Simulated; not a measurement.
# Density of states of SrBi₂O₆ by PBE and PBEsol

SrBi₂O₆, trigonal, space group P3̄1m (No. 162), with a = 5.541 Å and c = 5.340 Å. The same cell was run with PBE and PBEsol. Each set counts from its own valence-band top. Curves are smoothed (Gaussian, σ = 0.1 eV).

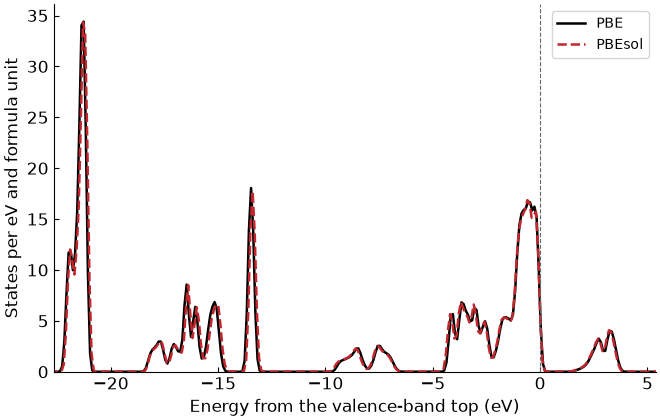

Means are taken over the group of filled bands that holds most of a shell.

| level | gap (eV) | mean energy of filled Bi 5d (eV) | mean energy of filled O 2p (eV) |
| --- | --- | --- | --- |
| PBE | 1.45 | −21.47 | −1.44 |
| PBEsol | 1.39 | −21.41 | −1.46 |

The gap is 0.06 eV wider with PBE. The mean energies in the table differ by less than 0.1 eV.

Spin–orbit coupling is left out. It splits the 6p states of Bi by over 1 eV, which narrows such gaps, often by several tenths of an eV. The Bi 5d level splits in two as well.

Unless a measurement is named, the values are calculated.

Wall times of the underlying runs (SCF, bands and DOS, SrBi2O6, 9 atoms, k-mesh 6×6×4, cutoff 420 eV, dense mesh 12×12×8), all on 4 threads of AMD EPYC 9R14 (Zen 4), shared host:

| level | wall time |
| --- | --- |
| PBE | 14 s |
| PBEsol | 14 s |
